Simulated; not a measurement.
# ScAs2: a trial structure relaxed, part 2 of 3

The task: take a trial cell of ScAs2 to zero force and stress.

DFT PBE, scalar-relativistic, plane waves, PAW. Earlier steps stand in the parts before.

## 4. Spin check on a coarse mesh

The input, input.yaml:

```yaml
crystal:
  lattice:
    - [3.5172148246, 0.0, 0.0]
    - [-1.7586074123, 3.0459973887, 0.0]
    - [0.0, 0.0, 5.7539976945]
  atoms:
    - { symbol: Sc, position: [0.0, 0.0, 0.5], spin: 1.0 }
    - { symbol: As, position: [0.6666666667, 0.3333333333, 0.8404919924] }
    - { symbol: As, position: [0.3333333333, 0.6666666667, 0.1595080076] }
basis:
  ecutwfc: 420
kpoints:
  mp_grid: { grid: [6, 6, 4] }
hamiltonian:
  xc: pbe
scf:
  occupations: { method: gaussian, width: 0.1 }
  lower_state_search: "off"
output:
  forces: true
  stress: true
  eigenvalues: true
  populations: true
magnetization:
  spin_polarized: true
```

Launch:

```
$ dft run input.yaml --threads 1 --pin off --max-ram 2560MiB --backend cpu --events-out ev --progress --plain --runs-dir out
```

The program printed, cut to the lines that bear on the results:

```text
[...]
SCF converged after 16 iterations
Magnetization: 0.0000 μB (20.5000 up, 20.5000 down)
Absolute magnetization: 0.0000 μB (∫|ρ↑−ρ↓|, with the PAW one-centre terms)
Spin contamination: 0.0000 ħ² per cell (⟨S²⟩ above its minimum at these occupations)
Per-site moments (μB) at R_I (Å): [(4.863074590100867e-6, 1.1639538194516716), (9.509674887128571e-7, 1.1291573508999087), (9.50967488893894e-7, 1.1291573508999087)]
[...]
        0.081336      -0.000000       0.000000
        0.000000       0.081336      -0.000000
       -0.000000      -0.000000      -0.075334
  P = ⅓ Tr σ = 0.0291 GPa (0.291 kbar)
--- Band table (eV; the first three rows and the last of 48) ---
[... band rows left out ...]
[...]
--- Löwdin populations: 3 sites ---
  site symbol       q [e]    m [muB]
     0     Sc     10.4304     0.0000
     1     As     15.1992     0.0000
     2     As     15.1992     0.0000
  spilling = 0.004177 (of n_electrons = 41.000000)
```

It took 7.4 s on 1 thread of Arm Neoverse V2, shared host; peak memory 0.36 GiB.

By site:

```tsv
atom	Löwdin electrons
Sc1	10.43
As2	15.20
As3	15.20
```

The Löwdin counts miss 0.17 of the 41 electrons, which the atomic orbitals do not span, so they are no charges.

The same cell is solved with trial moments on Sc. The largest site moment that stays is 0.00 μB and the cell's total 0.00 μB. The workflow keeps spin only above 0.25 μB on a site, so the next run goes without spin.

## 5. Final relaxation

The end of the coarse run is made exact in the group found at a tolerance of 0.06 Å and reduced to its primitive cell.

The input, input.yaml:

```yaml
crystal:
  lattice:
    - [3.5172148246, 0.0, 0.0]
    - [-1.7586074123, 3.0459973887, 0.0]
    - [0.0, 0.0, 5.7539976945]
  atoms:
    - { symbol: Sc, position: [0.0, 0.0, 0.5] }
    - { symbol: As, position: [0.6666666667, 0.3333333333, 0.8404919924] }
    - { symbol: As, position: [0.3333333333, 0.6666666667, 0.1595080076] }
basis:
  ecutwfc: 420
kpoints:
  mp_grid: { grid: [18, 18, 8] }
hamiltonian:
  xc: pbe
scf:
  occupations: { method: gaussian, width: 0.1 }
output:
  forces: true
  stress: true
  eigenvalues: true
relax:
  adjacent_minimum: "off"
  f_tol: 0.01
  max_steps: 80
  cell: { stress_tol: 0.05 }
```

Launch:

```
$ dft run input.yaml --threads 1 --pin off --max-ram 2560MiB --backend cpu --events-out ev --progress --plain --runs-dir out
```

The program printed:

```text
Warning: RAYON_NUM_THREADS=1 ignored (pool sized by the plan → 1); use --threads N
Engine: dft, aarch64-unknown-linux-gnu
Pseudopotentials: kind: paw
Pseudopotential: Sc, paw, valence charge 11, recommended cutoff 420 eV (normal), Sc.paw
Pseudopotential: As, paw, valence charge 15, recommended cutoff 420 eV (normal), As.paw
Functional definition: PBE
  parameter kappa = 0.804
  parameter beta = 0.06672455060314922
  exchange = pbe_x(kappa = kappa, mu = beta*pi^2/3)
  correlation = pbe_c(beta = beta)
Crystal: 3 atoms, lattice volume = 61.645 Å³
Basis set: ecut = 420 eV, 1189 PW (Γ), exchange–correlation on 48×48×80 points (8 copies of the dense FFT grid, shifted against one another)
Bands: 25, of which v1, the nominal top of the filled ones, is band 21 counted from 1 (20 counted from 0)
Symmetry: 12 space group operations
Space group: P-3m1 (ITA 164), of the structure as read, at distance tolerance 4.0e-5 Å
k-points: 266 of 2592
Non-local potential: Sc, projectors of the file, l = 0: 3, l = 1: 2, l = 2: 3, l = 3: 1
Non-local potential: As, projectors of the file, l = 0: 2, l = 1: 2, l = 2: 3, l = 3: 1
PAW form: soft (Blöchl's): semilocal exchange-correlation on the pseudo side does not see the compensation charge
PAW one-centre angular grid: Sc, 590 points (default); XC on 64 Gauss nodes
PAW one-centre angular grid: As, 590 points (default); XC on 64 Gauss nodes
Initial density: superposition of atomic densities (neutral atoms: chi_scale 0, normalization atom), corrected by the library's trained network
Initial wavefunctions: pseudopotential atomic-orbital guess
Functional: x = pbe(κ = 0.804, μ = 0.2195149727645171), c = pbe(β = 0.06672455060314922)
SCF iter   1: F=—  HF=-11848.893926 eV  |F-HF|=—  |Δ(HF+E_count)|=         —  Δρ=4.48e-3  dr2=3.10e-2  ethr=1.77e-3  ⟨swp⟩=5.2  Hψ=23831  notcnv=0
preconditioner: auto → Kerker (q_TF=auto, 2.549 Å⁻¹)  [metal: Δε(μ)=0.004 eV  Ē_g=6.863 eV  σ=0.100 eV  W_gap=0.02  n_scr=22 (ndim 8)  ℏωp=17.1 eV  f_vac=0.000  D(μ)=2.56/eV (n_scr^D=22)]
SCF iter   2: F=—  HF=-11848.890167 eV  |F-HF|=—  |Δ(HF+E_count)|=   3.76e-3  Δρ=2.56e-3  dr2=8.34e-3  ethr=7.57e-5  ⟨swp⟩=1.0  Hψ=8787  notcnv=0
SCF iter   3: F=—  HF=-11848.888964 eV  |F-HF|=—  |Δ(HF+E_count)|=   1.20e-3  Δρ=8.34e-4  dr2=1.07e-3  ethr=2.03e-5  ⟨swp⟩=2.0  Hψ=7610  notcnv=0
SCF iter   4: F=—  HF=-11848.888817 eV  |F-HF|=—  |Δ(HF+E_count)|=   1.47e-4  Δρ=2.69e-4  dr2=4.84e-5  ethr=2.60e-6  ⟨swp⟩=2.0  Hψ=7889  notcnv=0
SCF iter   5: F=—  HF=-11848.888775 eV  |F-HF|=—  |Δ(HF+E_count)|=   4.19e-5  Δρ=1.05e-4  dr2=9.15e-6  ethr=1.18e-7  ⟨swp⟩=2.0  Hψ=11777  notcnv=0  defer=3
SCF iter   6: F=—  HF=-11848.888773 eV  |F-HF|=—  |Δ(HF+E_count)|=   1.98e-6  Δρ=3.90e-5  dr2=1.07e-6  ethr=2.23e-8  ⟨swp⟩=2.0  Hψ=11720  notcnv=0  defer=3
SCF iter   7: F=-11848.888774 eV  HF=-11848.888774 eV  |F-HF|=1.47e-8  |Δ(HF+E_count)|=   6.53e-7  Δρ=9.23e-6  dr2=6.13e-8  ethr=2.44e-10  ⟨swp⟩=3.9  Hψ=25161  notcnv=0
SCF 1 converged in 7 iterations: F = -11848.888774 eV  dr2 = 6.13e-8
relax step   1: F+E_penalty+E_count = -11848.88877413 eV  Δ(F+E_penalty+E_count) = +0.000e0 eV  max|allowed force component| = 4.758e-2 eV/Å  Δτ_max = 0.0000 Å  P = -0.157 GPa  Ω = 61.645 Å³  (7 SCF iters, dr2 threshold 1.00e-7 eV, accepted)
Crystal: 3 atoms, lattice volume = 61.056 Å³
Initial density: handed on by an earlier stage of this run
Initial wavefunctions: those handed on with the density
iter 1 solved again at ethr=2.30e-5 eV; its pass at ethr=3.10e-3 eV (dr2=9.45e-3 eV) is discarded
SCF iter   1: F=—  HF=-11848.892480 eV  |F-HF|=—  |Δ(HF+E_count)|=         —  Δρ=2.17e-3  dr2=9.95e-3  ethr=2.30e-5  ⟨swp⟩=1.0  Hψ=33544  notcnv=0
preconditioner: auto → Kerker (q_TF=auto, 2.553 Å⁻¹)  [metal: Δε(μ)=0.007 eV  Ē_g=6.811 eV  σ=0.100 eV  W_gap=0.04  n_scr=22 (ndim 8)  ℏωp=17.1 eV  f_vac=0.000  D(μ)=2.55/eV (n_scr^D=22)]
SCF iter   2: F=—  HF=-11848.891319 eV  |F-HF|=—  |Δ(HF+E_count)|=   1.16e-3  Δρ=8.23e-4  dr2=1.26e-3  ethr=2.30e-5  ⟨swp⟩=1.9  Hψ=7081  notcnv=0
SCF iter   3: F=—  HF=-11848.891130 eV  |F-HF|=—  |Δ(HF+E_count)|=   1.89e-4  Δρ=3.62e-4  dr2=2.41e-4  ethr=3.08e-6  ⟨swp⟩=1.8  Hψ=6946  notcnv=0
SCF iter   4: F=—  HF=-11848.891053 eV  |F-HF|=—  |Δ(HF+E_count)|=   7.68e-5  Δρ=1.02e-4  dr2=1.22e-5  ethr=5.89e-7  ⟨swp⟩=2.9  Hψ=11347  notcnv=0
SCF iter   5: F=—  HF=-11848.891048 eV  |F-HF|=—  |Δ(HF+E_count)|=   5.17e-6  Δρ=5.28e-5  dr2=2.70e-6  ethr=2.97e-8  ⟨swp⟩=2.0  Hψ=11825  notcnv=0
SCF iter   6: F=-11848.891047 eV  HF=-11848.891047 eV  |F-HF|=1.40e-7  |Δ(HF+E_count)|=   2.48e-7  Δρ=1.53e-5  dr2=2.39e-7  ethr=7.32e-10  ⟨swp⟩=3.0  Hψ=24822  notcnv=0
SCF 2 converged in 6 iterations: F = -11848.891047 eV  dr2 = 2.39e-7
relax step   2: F+E_penalty+E_count = -11848.89104733 eV  Δ(F+E_penalty+E_count) = -2.273e-3 eV  max|allowed force component| = 1.213e-2 eV/Å  Δτ_max = 0.0069 Å  P = +0.185 GPa  Ω = 61.056 Å³  energy of the carried Pulay correction = +9.219e-5 eV  (6 SCF iters, dr2 threshold 3.00e-7 eV, accepted)
Crystal: 3 atoms, lattice volume = 61.254 Å³
iter 1 solved again at ethr=1.49e-6 eV; its pass at ethr=3.10e-3 eV (dr2=6.09e-4 eV) is discarded
SCF iter   1: F=—  HF=-11848.891226 eV  |F-HF|=—  |Δ(HF+E_count)|=         —  Δρ=4.63e-4  dr2=6.08e-4  ethr=1.49e-6  ⟨swp⟩=1.0  Hψ=26711  notcnv=0
preconditioner: auto → Kerker (q_TF=auto, 2.552 Å⁻¹)  [metal: Δε(μ)=0.007 eV  Ē_g=6.834 eV  σ=0.100 eV  W_gap=0.04  n_scr=22 (ndim 8)  ℏωp=17.1 eV  f_vac=0.000  D(μ)=2.54/eV (n_scr^D=22)]
SCF iter   2: F=—  HF=-11848.891156 eV  |F-HF|=—  |Δ(HF+E_count)|=   6.99e-5  Δρ=1.52e-4  dr2=8.60e-5  ethr=1.48e-6  ⟨swp⟩=1.9  Hψ=7028  notcnv=0
SCF iter   3: F=—  HF=-11848.891106 eV  |F-HF|=—  |Δ(HF+E_count)|=   5.03e-5  Δρ=7.49e-5  dr2=1.49e-5  ethr=2.10e-7  ⟨swp⟩=1.8  Hψ=7006  notcnv=0
SCF iter   4: F=—  HF=-11848.891103 eV  |F-HF|=—  |Δ(HF+E_count)|=   2.68e-6  Δρ=2.35e-5  dr2=6.13e-7  ethr=3.62e-8  ⟨swp⟩=2.0  Hψ=7850  notcnv=0
SCF iter   5: F=—  HF=-11848.891103 eV  |F-HF|=—  |Δ(HF+E_count)|=   1.37e-7  Δρ=1.24e-5  dr2=1.73e-7  ethr=3.66e-10  ⟨swp⟩=4.6  Hψ=26579  notcnv=0
SCF iter   6: F=-11848.891103 eV  HF=-11848.891103 eV  |F-HF|=3.67e-10  |Δ(HF+E_count)|=   1.47e-8  Δρ=3.44e-6  dr2=9.83e-9  ethr=3.66e-10  ⟨swp⟩=4.8  Hψ=25107  notcnv=0
SCF 3 converged in 6 iterations: F = -11848.891103 eV  dr2 = 9.83e-9
relax step   3: F+E_penalty+E_count = -11848.89110279 eV  Δ(F+E_penalty+E_count) = -5.546e-5 eV  max|allowed force component| = 3.179e-3 eV/Å  Δτ_max = 0.0009 Å  P = -0.071 GPa  Ω = 61.254 Å³  energy of the carried Pulay correction = +6.120e-5 eV  (6 SCF iters, dr2 threshold 1.50e-7 eV, accepted)
Crystal: 3 atoms, lattice volume = 61.203 Å³
iter 1 solved again at ethr=8.38e-8 eV; its pass at ethr=3.10e-3 eV (dr2=3.44e-5 eV) is discarded
SCF iter   1: F=—  HF=-11848.891167 eV  |F-HF|=—  |Δ(HF+E_count)|=         —  Δρ=1.11e-4  dr2=3.43e-5  ethr=8.38e-8  ⟨swp⟩=1.3  Hψ=27710  notcnv=0
preconditioner: auto → Kerker (q_TF=auto, 2.552 Å⁻¹)  [metal: Δε(μ)=0.004 eV  Ē_g=6.830 eV  σ=0.100 eV  W_gap=0.02  n_scr=22 (ndim 8)  ℏωp=17.1 eV  f_vac=0.000  D(μ)=2.54/eV (n_scr^D=22)]
SCF iter   2: F=—  HF=-11848.891130 eV  |F-HF|=—  |Δ(HF+E_count)|=   3.66e-5  Δρ=4.16e-5  dr2=5.34e-6  ethr=8.37e-8  ⟨swp⟩=1.9  Hψ=7019  notcnv=0
SCF iter   3: F=—  HF=-11848.891126 eV  |F-HF|=—  |Δ(HF+E_count)|=   3.90e-6  Δρ=1.98e-5  dr2=9.57e-7  ethr=1.30e-8  ⟨swp⟩=1.8  Hψ=7042  notcnv=0
SCF iter   4: F=—  HF=-11848.891126 eV  |F-HF|=—  |Δ(HF+E_count)|=   1.54e-7  Δρ=6.54e-6  dr2=4.46e-8  ethr=2.33e-9  ⟨swp⟩=2.0  Hψ=7908  notcnv=0
SCF iter   5: F=-11848.891126 eV  HF=-11848.891126 eV  |F-HF|=5.32e-9  |Δ(HF+E_count)|=   9.09e-9  Δρ=3.37e-6  dr2=1.25e-8  ethr=6.04e-11  ⟨swp⟩=4.0  Hψ=23494  notcnv=0
SCF 4 converged in 5 iterations: F = -11848.891126 eV  dr2 = 1.25e-8
relax step   4: F+E_penalty+E_count = -11848.89112586 eV  Δ(F+E_penalty+E_count) = -2.307e-5 eV  max|allowed force component| = 2.371e-3 eV/Å  Δτ_max = 0.0003 Å  P = -0.003 GPa  Ω = 61.203 Å³  energy of the carried Pulay correction = +6.917e-5 eV  (5 SCF iters, dr2 threshold 2.48e-8 eV, accepted)
Initial wavefunctions: pseudopotential atomic-orbital guess (no wavefunctions were taken with the density)
iter 1 solved again at ethr=6.49e-9 eV; its pass at ethr=3.10e-3 eV (dr2=2.66e-6 eV) is discarded
SCF iter   1: F=—  HF=-11848.891095 eV  |F-HF|=—  |Δ(HF+E_count)|=         —  Δρ=1.81e-5  dr2=3.10e-8  ethr=6.49e-9  ⟨swp⟩=3.0  Hψ=41827  notcnv=0
preconditioner: auto → Kerker (q_TF=auto, 2.552 Å⁻¹)  [metal: Δε(μ)=0.002 eV  Ē_g=6.832 eV  σ=0.100 eV  W_gap=0.01  n_scr=22 (ndim 8)  ℏωp=17.1 eV  f_vac=0.000  D(μ)=2.54/eV (n_scr^D=22)]
SCF iter   2: F=—  HF=-11848.891059 eV  |F-HF|=—  |Δ(HF+E_count)|=   3.56e-5  Δρ=9.53e-6  dr2=1.19e-8  ethr=7.57e-11  ⟨swp⟩=2.5  Hψ=12197  notcnv=0
SCF iter   3: F=—  HF=-11848.891059 eV  |F-HF|=—  |Δ(HF+E_count)|=   1.14e-7  Δρ=1.77e-6  dr2=2.20e-9  ethr=2.90e-11  ⟨swp⟩=2.6  Hψ=12138  notcnv=0
SCF iter   4: F=—  HF=-11848.891059 eV  |F-HF|=—  |Δ(HF+E_count)|=   1.15e-9  Δρ=7.30e-7  dr2=7.41e-10  ethr=5.36e-12  ⟨swp⟩=2.1  Hψ=11101  notcnv=0
SCF iter   5: F=—  HF=-11848.891059 eV  |F-HF|=—  |Δ(HF+E_count)|=  3.75e-10  Δρ=3.59e-7  dr2=9.12e-11  ethr=1.81e-12  ⟨swp⟩=2.0  Hψ=7861  notcnv=0
SCF iter   6: F=-11848.891059 eV  HF=-11848.891059 eV  |F-HF|=3.64e-12  |Δ(HF+E_count)|=  9.09e-12  Δρ=8.60e-8  dr2=3.63e-12  ethr=1.00e-12  ⟨swp⟩=5.0  Hψ=26741  notcnv=0
SCF 5 converged in 6 iterations: F = -11848.891059 eV  dr2 = 3.63e-12
relax step   5: F+E_penalty+E_count = -11848.89105941 eV  Δ(F+E_penalty+E_count) = +6.645e-5 eV  max|allowed force component| = 2.370e-3 eV/Å  Δτ_max = 0.0000 Å  P = -0.004 GPa  Ω = 61.203 Å³  stress off target by 5.95e-3 GPa  SCF on the basis re-selected at this cell (its energy is not comparable with the rows above)  (6 SCF iters)
basis re-selected at this cell: Δ(F+E_penalty+E_count) = +6.645e-5 eV, ΔP = -0.000 GPa vs the last step (what re-selecting the basis moved, of the pressure what is left beyond the Pulay correction that the steps carried, after the strain that the cell walked since its last selection, with what the two solves' SCF thresholds leave and, on support functions, any second-order correction that the steps lacked; it is no measure of the basis error at this ecutwfc). This SCF's stress stands 5.95e-3 GPa from its target on what of the cell is left free (relax.cell.stress_tol is 5.00e-2 GPa) and its largest allowed force component is 2.37e-3 eV/Å (relax.f_tol is 1.00e-2 eV/Å): within both
SCF converged after 6 iterations
Free energy (F): -11848.891059 eV
Harris-Foulkes:  -11848.891059 eV  (|F-HF|=3.64e-12)
Internal energy: -11848.878364 eV  (E = F + TS)
E sigma→0 (E₀):  -11848.884712 eV
Entropy (-TS):   -0.012695 eV (-4.232 meV/atom)
Fermi energy:    11.105766 eV
--- Per-component energies (eV) ---
  E_band       = -583.457520
  E_kinetic    = 467.470209
  E_local      = -4011.715307  (includes V_loc(G=0)·N_el)
  E_nonlocal   = -1258.608591
  E_hartree    = 2079.763313
  E_xc         = -263.443962
  E_vxc        = -288.630397  (∫ρ·V_xc dr)
  E_paw        = -4625.511962  (= ΣΔE_a)
  E_vpaw       = 348.500014  (= ΣTr[D̂ρ^β])
  E_aug_tail   = 0.000023  (compensation charges beyond the density's cutoff)
  E_ewald      = -4236.832086
  E_smearing   = -0.012695  (= −TS)
  E_closure    = 0.000000  (closes the sum)
  Σ components = -11848.891059   (vs F -11848.891059, Δ=0.00e0)
--- Forces (eV/Å), atoms counted from 1 ---
  atom   1  Sc     0.00000000     0.00000000     0.00000000
  atom   2  As     0.00000000     0.00000000     0.00237034
  atom   3  As    -0.00000000    -0.00000000    -0.00237034
  max |Σ_I F_I| component: 4.63e-18 eV/Å
--- Stress (GPa, compression-positive) ---
       -0.002432      -0.000000      -0.000000
       -0.000000      -0.002432      -0.000000
        0.000000      -0.000000      -0.005945
  P = ⅓ Tr σ = -0.0036 GPa (-0.036 kbar)
--- Band table (eV; the first three rows and the last of 266) ---
  k-point 0: bands = ["-38.2479", "-24.4000", "-24.4000", "-24.3760", "-24.3760", "-24.3744", "-24.3551", "-24.3551", "-24.3515", "-24.3408", "-24.3408", "-16.9200", "-16.8052", "-16.8052", "-2.2551", "1.6949", "6.1261", "11.0192", "11.0192", "12.2264", "13.3003", "13.3003", "13.9484", "13.9484", "13.9901"]
  k-point 1: bands = ["-38.2479", "-24.4001", "-24.4001", "-24.3760", "-24.3760", "-24.3744", "-24.3551", "-24.3551", "-24.3515", "-24.3408", "-24.3408", "-16.9201", "-16.8052", "-16.8052", "-2.2235", "1.5590", "6.3842", "11.0703", "11.0703", "11.9934", "13.2809", "13.2809", "13.4528", "13.4528", "13.8808"]
  k-point 2: bands = ["-38.2479", "-24.4002", "-24.4002", "-24.3760", "-24.3760", "-24.3745", "-24.3551", "-24.3551", "-24.3514", "-24.3407", "-24.3407", "-16.9205", "-16.8052", "-16.8052", "-2.1422", "1.2567", "7.0572", "11.2208", "11.2208", "11.3118", "12.8683", "12.8683", "13.2643", "13.2643", "13.7178"]
  k-point 265: bands = ["-38.2277", "-24.4006", "-24.3783", "-24.3783", "-24.3706", "-24.3643", "-24.3643", "-24.3571", "-24.3513", "-24.3513", "-24.3402", "-16.9255", "-16.9255", "-16.8788", "1.1328", "1.1328", "7.0017", "7.1672", "7.1672", "9.3342", "11.0662", "11.0662", "13.3238", "13.3238", "14.4425"]
--- Relaxed structure (4 steps of the walk, 4 accepted, 1 SCFs on fresh bases) ---
  F+E_penalty+E_count = -11848.89105941 eV   max|allowed force component| = 2.370e-3 eV/Å   (the final SCF, on the basis selected at the relaxed cell)
  cell:  # Å, volume = 61.2029 Å³
    - [3.487246463311795, 0.0, -3.6581827553399645e-33]
    - [-1.7436232316558975, 3.020044026485453, -6.153249257854129e-32]
    - [-5.9846145856555305e-33, -1.1969229171311062e-31, 5.811333257632806]
  atoms:
    - { symbol: Sc, position: [-8.308824163876449e-37, 7.464442694216424e-36, 0.5] }
    - { symbol: As, position: [0.6666666666666667, 0.33333333333333337, 0.8394928357053572] }
    - { symbol: As, position: [0.33333333333333337, 0.6666666666666667, 0.160507164294643] }
```

Wall time 97 s (1 thread of Arm Neoverse V2, shared host); peak memory 0.6 GiB.

Step by step:

```csv
step,energy from step 1 (eV/cell),largest force component (eV/Å),pressure (GPa),volume (Å³)
1,0.0000,0.0476,-0.16,61.65
2,-0.0023,0.0121,0.18,61.06
3,-0.0023,0.0032,-0.07,61.25
4,-0.0024,0.0024,0.00,61.20
5,-0.0023,0.0024,0.00,61.20
```

Step 1 is the start. Step 5 repeats the geometry before it on a plane-wave basis chosen anew for that cell, so its energy need not be comparable with the rows above.

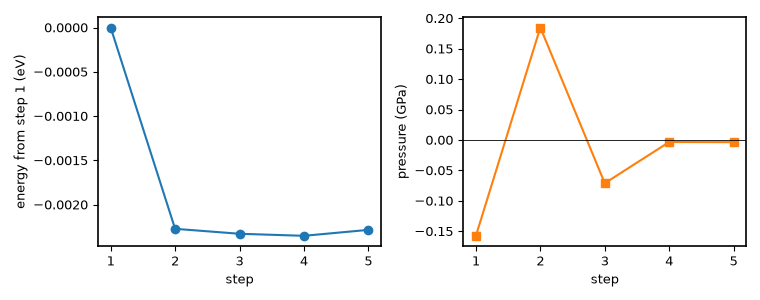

Energy and pressure along the relaxation.

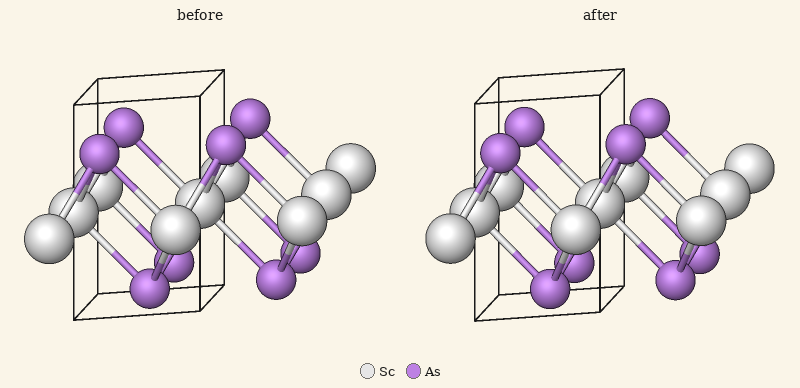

The structure before (left) and after (right) the relaxation, drawn at the same scale. The change is too small to see at this scale.

|  | before | after | change |
| --- | --- | --- | --- |
| a (Å) | 3.517 | 3.487 | -0.9 % |
| b (Å) | 3.517 | 3.487 | -0.9 % |
| c (Å) | 5.754 | 5.811 | +1.0 % |
| volume (Å³/atom) | 20.55 | 20.40 | -0.7 % |
| shortest distance (Å) | 2.737 | 2.745 | +0.3 % |
| space group (0.01 Å) | P-3m1 | P-3m1 | same |

The run keeps the 12 symmetry operations of the start, so it could not have lowered the symmetry.

(Continued in part 3 of 3.)
